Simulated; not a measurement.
# Run report: Al2BH3Cl2O5, geometry relaxation (part 1 of 2)

System: Al2BH3Cl2O5.
Method: RKS PBE0-D4/def2-TZVP.

Figures and captions count atoms from 1; the log counts them from 0 in places.

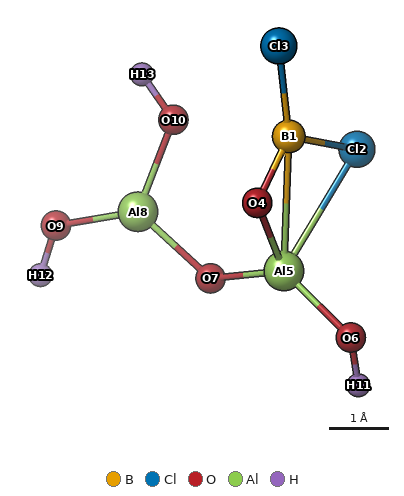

**Figure 1.** The input geometry (ball-and-stick view, seen at a tilt; atoms are numbered from 1 in the order of the input). Sticks mark near contacts. Bond lengths as drawn: Al–B 2.49 Å, Al–Cl 2.49 Å, Al–O 1.68 to 1.81 Å, B–Cl 1.73 to 1.83 Å, B–O 1.32 Å and H–O 0.95 to 0.96 Å.

Results in brief:

| quantity | value |
| --- | --- |
| outcome | converged |
| total energy | −49193.2084 eV |
| mean-field energy | −49192.8220 eV |
| dispersion energy | −0.3864 eV |
| SCF solution under orbital rotations | stable |
| largest force (length of the vector) at the end | 0.004 eV/Å |
| dipole moment | 2.51 D |
| hardware | 4 CPU threads and a GPU, shared host |
| wall time | 53 s (CPU time 99 s) |
| peak memory | 1.1 GiB |

The input:
```yaml
crystal:
  periodic: [false, false, false]
  atoms:
    - {symbol: B, position_ang: [-1.825561, 1.069698, -0.267881]}
    - {symbol: Cl, position_ang: [-1.364219, 1.173592, -2.038846]}
    - {symbol: Cl, position_ang: [-3.469911, 0.755064, 0.171030]}
    - {symbol: O, position_ang: [-0.813059, 1.370669, 0.530970]}
    - {symbol: Al, position_ang: [0.627607, 1.404419, -0.563366]}
    - {symbol: O, position_ang: [1.264258, 2.929542, -0.877187]}
    - {symbol: O, position_ang: [1.411298, -0.075266, -0.482565]}
    - {symbol: Al, position_ang: [0.699283, -1.517233, 0.085914]}
    - {symbol: O, position_ang: [1.544338, -2.946069, 0.419903]}
    - {symbol: O, position_ang: [-0.955908, -1.579359, -0.362660]}
    - {symbol: H, position_ang: [2.153532, 3.077463, -1.191330]}
    - {symbol: H, position_ang: [2.496422, -2.986399, 0.474358]}
    - {symbol: H, position_ang: [-1.513099, -2.331517, -0.171355]}
basis:
  gaussian: {orbitals: def2-TZVP}
hamiltonian: {xc: pbe0, dispersion: d4}
relax: {f_tol: 0.005, max_steps: 200}
```

Launched with:
```bash
dft run in.yaml --threads 4 --pin off --events-out ev --progress --plain --max-ram 66560MiB --backend cuda --devices 0, --max-vram 37GiB
```

The program's output:
```
Functional definition: PBE0
  name "PBE0"
  cite "Adamo & Barone, J. Chem. Phys. 110, 6158 (1999) doi:10.1063/1.478522"
  cite "Perdew, Burke & Ernzerhof, Phys. Rev. Lett. 77, 3865 (1996) doi:10.1103/PhysRevLett.77.3865"
  parent pbe
  parameter a = 0.25
  parameter kappa = 0.804
  parameter beta = 0.06672455060314922
  exchange = (1 - a)*pbe_x(kappa = kappa, mu = beta*pi^2/3) + a*exact_x
  correlation = pbe_c(beta = beta)
2150 factors; their error is unknown
mean field evaluation 1: about -49168.0464 eV, gradient 1.2e2 eV
mean field evaluation 2: about -49115.0309 eV, gradient 2.1e2 eV
mean field evaluation 4: about -49192.1302 eV, gradient 1.3e1 eV
mean field evaluation 8: about -49192.4361 eV, gradient 2.9e-1 eV
mean field evaluation 16: about -49192.5589 eV, gradient 3.6e-4 eV
mean field -49192.55889343 eV, -1807.7931954195 hartree, gradient 4.8e-5 eV, S^2 0.000000; 0 other end points of the search recorded, 0 dependent functions left out
the calculation of the forces begins
reference -49192.55893744 eV, -1807.7931970368 hartree; 54, 54 occupied and 298, 298 virtual orbitals, 2150 factors
relax step   1: F+E_penalty+E_count = -49192.98181446 eV  Δ(F+E_penalty+E_count) = +0.000e0 eV  max|allowed force component| = 1.379e0 eV/Å  Δτ_max = 0.0000 Å  (31 SCF iters, accepted)
these checks for a lower state are left out or cut short: starts, cluster_reference, orbital_swaps, neighbouring_geometries, increment
2150 factors; their error is unknown
mean field -49192.70448002 eV, -1807.7985456279 hartree, gradient 2.0e-5 eV, S^2 0.000000; 0 other end points of the search recorded, 0 dependent functions left out
[... from here on the field's lines of each further geometry are left out, up to the last ...]
relax step   2: F+E_penalty+E_count = -49193.12614485 eV  Δ(F+E_penalty+E_count) = -1.443e-1 eV  max|allowed force component| = 7.393e-1 eV/Å  Δτ_max = 0.1992 Å  (30 SCF iters, accepted)
relax step   3: F+E_penalty+E_count = -49193.04173506 eV  Δ(F+E_penalty+E_count) = +8.441e-2 eV  max|allowed force component| = 1.274e0 eV/Å  Δτ_max = 0.2000 Å  (38 SCF iters, rejected (line search))
relax step   4: F+E_penalty+E_count = -49193.17374714 eV  Δ(F+E_penalty+E_count) = -4.760e-2 eV  max|allowed force component| = 1.229e-1 eV/Å  Δτ_max = 0.0969 Å  (31 SCF iters, accepted)
relax step   5: F+E_penalty+E_count = -49193.18047591 eV  Δ(F+E_penalty+E_count) = -6.729e-3 eV  max|allowed force component| = 1.242e-1 eV/Å  Δτ_max = 0.0973 Å  (32 SCF iters, accepted)
relax step   6: F+E_penalty+E_count = -49193.18876585 eV  Δ(F+E_penalty+E_count) = -8.290e-3 eV  max|allowed force component| = 1.993e-1 eV/Å  Δτ_max = 0.1470 Å  (31 SCF iters, accepted)
relax step   7: F+E_penalty+E_count = -49193.19356669 eV  Δ(F+E_penalty+E_count) = -4.801e-3 eV  max|allowed force component| = 1.806e-1 eV/Å  Δτ_max = 0.0818 Å  (32 SCF iters, accepted)
relax step   8: F+E_penalty+E_count = -49193.20022180 eV  Δ(F+E_penalty+E_count) = -6.655e-3 eV  max|allowed force component| = 1.855e-1 eV/Å  Δτ_max = 0.1807 Å  (31 SCF iters, accepted)
relax step   9: F+E_penalty+E_count = -49193.20301543 eV  Δ(F+E_penalty+E_count) = -2.794e-3 eV  max|allowed force component| = 1.441e-1 eV/Å  Δτ_max = 0.0571 Å  (32 SCF iters, accepted)
relax step  10: F+E_penalty+E_count = -49193.20299821 eV  Δ(F+E_penalty+E_count) = +1.722e-5 eV  max|allowed force component| = 2.148e-1 eV/Å  Δτ_max = 0.0306 Å  (32 SCF iters, rejected (line search))
relax step  11: F+E_penalty+E_count = -49193.20434397 eV  Δ(F+E_penalty+E_count) = -1.329e-3 eV  max|allowed force component| = 8.793e-2 eV/Å  Δτ_max = 0.0147 Å  (32 SCF iters, accepted)
relax step  12: F+E_penalty+E_count = -49193.20479545 eV  Δ(F+E_penalty+E_count) = -4.515e-4 eV  max|allowed force component| = 7.989e-2 eV/Å  Δτ_max = 0.0224 Å  (33 SCF iters, accepted)
relax step  13: F+E_penalty+E_count = -49193.20652391 eV  Δ(F+E_penalty+E_count) = -1.728e-3 eV  max|allowed force component| = 6.560e-2 eV/Å  Δτ_max = 0.0760 Å  (32 SCF iters, accepted)
relax step  14: F+E_penalty+E_count = -49193.20726887 eV  Δ(F+E_penalty+E_count) = -7.450e-4 eV  max|allowed force component| = 8.762e-2 eV/Å  Δτ_max = 0.0873 Å  (32 SCF iters, accepted)
relax step  15: F+E_penalty+E_count = -49193.20772332 eV  Δ(F+E_penalty+E_count) = -4.545e-4 eV  max|allowed force component| = 4.174e-2 eV/Å  Δτ_max = 0.0049 Å  (33 SCF iters, accepted)
relax step  16: F+E_penalty+E_count = -49193.20789017 eV  Δ(F+E_penalty+E_count) = -1.669e-4 eV  max|allowed force component| = 2.189e-2 eV/Å  Δτ_max = 0.0239 Å  (32 SCF iters, accepted)
relax step  17: F+E_penalty+E_count = -49193.20804636 eV  Δ(F+E_penalty+E_count) = -1.562e-4 eV  max|allowed force component| = 1.563e-2 eV/Å  Δτ_max = 0.0439 Å  (33 SCF iters, accepted)
relax step  18: F+E_penalty+E_count = -49193.20806429 eV  Δ(F+E_penalty+E_count) = -1.793e-5 eV  max|allowed force component| = 1.745e-2 eV/Å  Δτ_max = 0.0276 Å  (33 SCF iters, accepted)
relax step  19: F+E_penalty+E_count = -49193.20808824 eV  Δ(F+E_penalty+E_count) = -2.396e-5 eV  max|allowed force component| = 1.870e-2 eV/Å  Δτ_max = 0.0211 Å  (34 SCF iters, accepted)
relax step  20: F+E_penalty+E_count = -49193.20813060 eV  Δ(F+E_penalty+E_count) = -4.235e-5 eV  max|allowed force component| = 6.484e-3 eV/Å  Δτ_max = 0.0109 Å  (34 SCF iters, accepted)
relax step  21: F+E_penalty+E_count = -49193.20815502 eV  Δ(F+E_penalty+E_count) = -2.442e-5 eV  max|allowed force component| = 4.581e-3 eV/Å  Δτ_max = 0.0032 Å  (25 SCF iters, accepted)
relax step  22: F+E_penalty+E_count = -49193.20819398 eV  Δ(F+E_penalty+E_count) = -3.896e-5 eV  max|allowed force component| = 9.709e-3 eV/Å  Δτ_max = 0.0118 Å  (33 SCF iters, accepted)
relax step  23: F+E_penalty+E_count = -49193.20822862 eV  Δ(F+E_penalty+E_count) = -3.464e-5 eV  max|allowed force component| = 1.659e-2 eV/Å  Δτ_max = 0.0181 Å  (33 SCF iters, accepted)
relax step  24: F+E_penalty+E_count = -49193.20826257 eV  Δ(F+E_penalty+E_count) = -3.395e-5 eV  max|allowed force component| = 1.823e-2 eV/Å  Δτ_max = 0.0192 Å  (32 SCF iters, accepted)
relax step  25: F+E_penalty+E_count = -49193.20829690 eV  Δ(F+E_penalty+E_count) = -3.433e-5 eV  max|allowed force component| = 1.063e-2 eV/Å  Δτ_max = 0.0284 Å  (32 SCF iters, accepted)
relax step  26: F+E_penalty+E_count = -49193.20823513 eV  Δ(F+E_penalty+E_count) = +6.177e-5 eV  max|allowed force component| = 3.668e-2 eV/Å  Δτ_max = 0.0337 Å  (32 SCF iters, rejected (line search))
relax step  27: F+E_penalty+E_count = -49193.20833291 eV  Δ(F+E_penalty+E_count) = -3.601e-5 eV  max|allowed force component| = 8.029e-3 eV/Å  Δτ_max = 0.0163 Å  (33 SCF iters, accepted)
relax step  28: F+E_penalty+E_count = -49193.20834745 eV  Δ(F+E_penalty+E_count) = -1.454e-5 eV  max|allowed force component| = 5.638e-3 eV/Å  Δτ_max = 0.0165 Å  (33 SCF iters, accepted)
relax step  29: F+E_penalty+E_count = -49193.20835198 eV  Δ(F+E_penalty+E_count) = -4.531e-6 eV  max|allowed force component| = 3.386e-3 eV/Å  Δτ_max = 0.0031 Å  (25 SCF iters, accepted)
the calculation of the forces begins
reference -49192.82203534 eV, -1807.8028657063 hartree; 54, 54 occupied and 298, 298 virtual orbitals, 2150 factors
relax step  30: F+E_penalty+E_count = -49193.20835672 eV  Δ(F+E_penalty+E_count) = -4.738e-6 eV  max|allowed force component| = 3.095e-3 eV/Å  Δτ_max = 0.0060 Å  (34 SCF iters, accepted)
2150 factors; their error is unknown
mean field evaluation 224: about -49168.1088 eV, gradient 1.2e2 eV
```

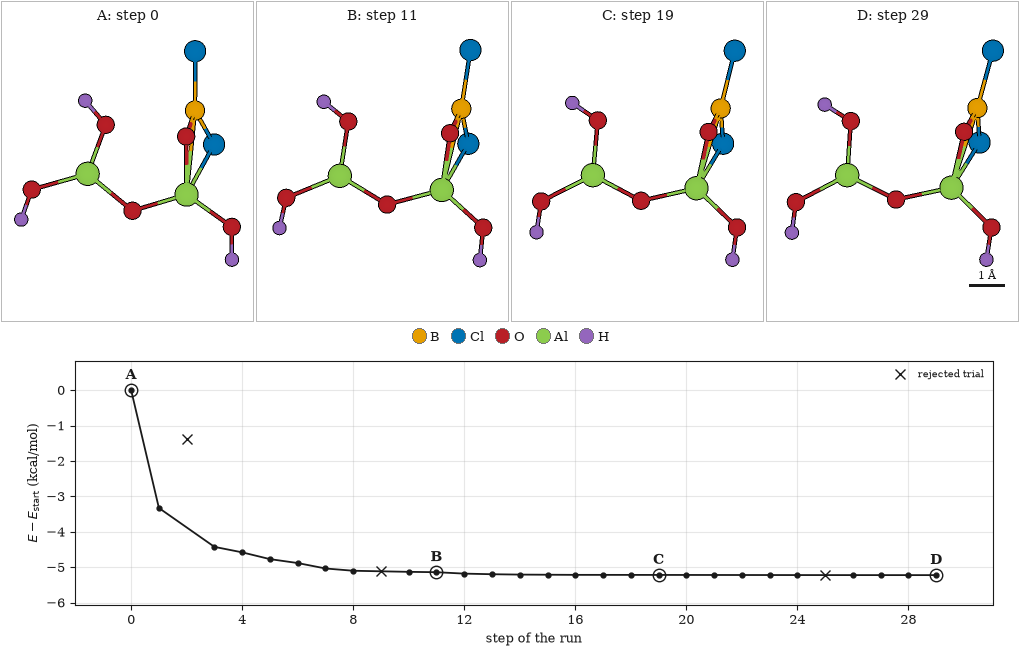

**Figure 2.** Frames of the relaxation (ball-and-stick view, seen at a tilt) above the curves, on which the letters mark them (the first geometry is step 0 here and step 1 in the log).

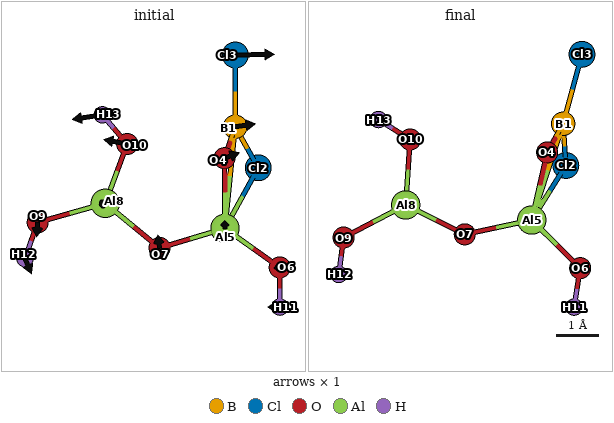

**Figure 3.** Before (left) and after (right) the relaxation, at one scale (ball-and-stick view, seen at a tilt). The black arrows give the displacements, at true length. The energy falls by 5.22 kcal/mol in 29 geometry steps. The largest force component goes from 1.4 to 0.0031 eV/Å. The line search rejected the trial steps at points 2, 9, 25 (counted from 0) and went back. Cl3 moves most after the best rigid fit: 0.96 Å. By element the largest moves are Cl 0.96 Å, H 0.76 Å, O 0.59 Å, B 0.52 Å, Al 0.26 Å. Distances before and after: Cl2–Al5 2.490 → 2.530 Å, O4–Al5 1.809 → 1.770 Å, O7–Al8 1.706 → 1.679 Å, Al8–O10 1.716 → 1.691 Å. Among the angles that change: Al5–O7–Al8 124.5° → 142.0°, O4–Al5–O7 109.1° → 116.9°, B1–Al5–O7 109.6° → 116.7°. (Atoms are counted from 1 in the order of the input.)

```
mean field -49192.82199021 eV, -1807.8028640479 hartree, gradient 7.6e-5 eV, S^2 0.000000; 1 other end points of the search recorded, 0 dependent functions left out
the calculation of the forces begins
reference -49192.82203534 eV, -1807.8028657062 hartree; 54, 54 occupied and 298, 298 virtual orbitals, 2150 factors
Total energy: -49193.20840184 eV, -1807.8170644134 hartree
Atom 0 at    -2.009136     1.547029    -0.347102 Å, force    -0.000403     0.000741     0.000764 eV/Å
Atom 1 at    -1.426330     1.159424    -2.057325 Å, force     0.001017    -0.000515    -0.001490 eV/Å
Atom 2 at    -3.718786     1.651242    -0.071339 Å, force    -0.000933     0.000031     0.000677 eV/Å
Atom 3 at    -1.028754     1.718447     0.499859 Å, force     0.000259    -0.000267    -0.000518 eV/Å
Atom 4 at     0.466020     1.414639    -0.397444 Å, force     0.001433     0.000220     0.000515 eV/Å
Atom 5 at     1.328342     2.802755    -0.809269 Å, force     0.000990    -0.001496    -0.000384 eV/Å
Atom 6 at     1.143971    -0.116363    -0.251644 Å, force    -0.001314     0.000841     0.000693 eV/Å
Atom 7 at     0.733974    -1.731541    -0.048726 Å, force    -0.001681    -0.002050     0.000252 eV/Å
Atom 8 at     1.868813    -2.952061     0.226298 Å, force    -0.000833     0.001795    -0.000939 eV/Å
Atom 9 at    -0.907105    -2.126892    -0.140337 Å, force     0.003095    -0.002334     0.000522 eV/Å
Atom 10 at     2.224470     2.781315    -1.137814 Å, force    -0.001508     0.000508     0.000152 eV/Å
Atom 11 at     2.806892    -2.783270     0.289764 Å, force    -0.000308    -0.000292     0.000139 eV/Å
Atom 12 at    -1.227389    -3.020120    -0.027935 Å, force     0.000187     0.002817    -0.000383 eV/Å
Dipole moment:     0.402884    -0.292167    -0.162561 e Å
```

Trajectory as extended XYZ (Å, eV, eV/Å), 17 of the 30 frames kept, from step=1 to step=30:
```
13
Properties=species:S:1:pos:R:3:forces:R:3 step=1 energy=-49192.98181
B    -1.8256    1.0697   -0.2679    0.7070   0.3096   0.6968
Cl   -1.3642    1.1736   -2.0388    0.0138  -0.0636  -0.3375
Cl   -3.4699    0.7551    0.1710   -0.1764  -0.0420  -0.0281
O    -0.8131    1.3707    0.5310   -0.1331  -0.1530  -0.6746
Al    0.6276    1.4044   -0.5634   -0.8114   0.3428   0.4777
O     1.2643    2.9295   -0.8772    0.1436  -0.0202  -0.0585
O     1.4113   -0.0753   -0.4826    0.1238  -0.6021   0.4836
Al    0.6993   -1.5172    0.0859   -0.0044   0.0605  -1.3787
O     1.5443   -2.9461    0.4199   -0.2099   0.2478   0.2637
O    -0.9559   -1.5794   -0.3627    0.3481  -0.0787   0.5192
H     2.1535    3.0775   -1.1913   -0.0009   0.0203  -0.0089
H     2.4964   -2.9864    0.4744    0.0537   0.0146   0.0430
H    -1.5131   -2.3315   -0.1714   -0.0538  -0.0359   0.0024
13
Properties=species:S:1:pos:R:3:forces:R:3 step=3 energy=-49193.04173 accepted=F
B    -1.8383    1.0529   -0.2884   -0.6281   0.7967  -0.7935
Cl   -1.4245    1.2798   -2.1081    0.1810  -0.4088   0.2559
Cl   -3.5036    0.7111    0.0746    0.1477  -0.1691   0.1465
O    -0.8700    1.4921    0.4610    0.1552  -0.4429   0.7111
Al    0.5892    1.4378   -0.5066    0.4856  -0.0585  -0.4256
O     1.3682    2.9082   -0.7922   -0.2266  -0.1612   0.1181
O     1.3395   -0.0968   -0.5475    0.0189   1.2738  -0.1009
Al    0.6949   -1.5658   -0.1381    0.2405  -0.4620   0.0211
O     1.5872   -2.9002    0.3225    0.7375  -0.4080   0.2922
O    -0.9662   -1.6812   -0.2334   -1.0020  -0.1820   0.1124
H     2.2627    2.9947   -1.1055    0.1273  -0.0253  -0.0561
H     2.5347   -2.8911    0.4971   -0.4676  -0.0066  -0.1274
H    -1.5189   -2.3970    0.0917    0.2306   0.2540  -0.1537
```

Hardware used: one NVIDIA H100 GPU, with 4 threads of AMD EPYC 7R13. The machine and GPU were shared, and the program was a development build.
